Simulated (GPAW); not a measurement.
# X-ray absorption near the Br K edge of RbBr beside the emission into the same level

RbBr, cubic, space group Fm3̄m (No. 225), with a = 6.854 Å. Nearest to the absorbing atom are six Rb at 3.43 Å. GPAW gave the spectrum, with PBE and dipole transitions into the empty bands. The core level stays filled, so the final states are those of the ground state. The lines are broadened by a Gaussian of 2.52 eV full width that widens to 3.5 eV at 25 eV.

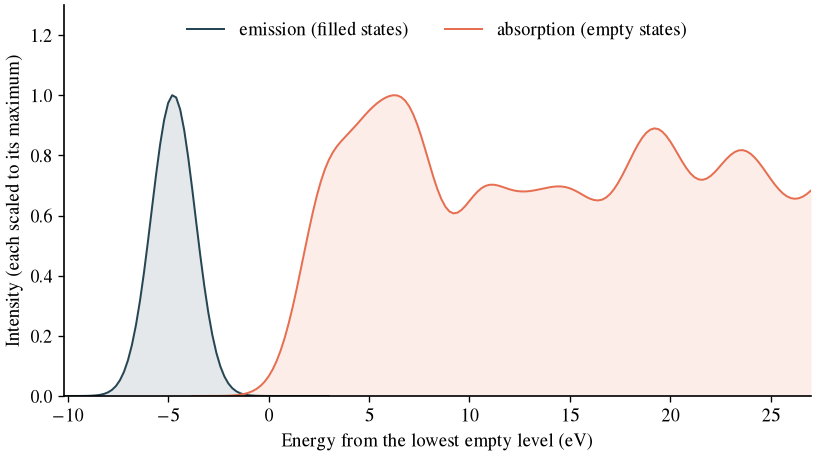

The emission is strongest 4.7 eV below the lowest empty level, the absorption 6.3 eV above it. Between them lies the band gap, 4.4 eV on the mesh used (too small, as usual with PBE). Both parts show the p character at the Br atom: emission that of the filled bands, absorption that of the empty ones. Such bands belong to the neighbours as well. The missing core hole would change the absorption, in the first few eV most of all.

Values given without a source come from calculations.

Wall times of the underlying runs (GPAW, PBE, RbBr, 2 atoms, k-mesh 6×6×6, cutoff 430 eV), all on 4 MPI ranks of Intel Xeon Platinum 8488C (Sapphire Rapids), shared host:

| run | spectrum's k-mesh | empty bands | wall time |
| --- | --- | --- | --- |
| SCF | – | – | 4.8 s |
| core-level spectrum | 5×5×5 | 51 | 7.3 s |
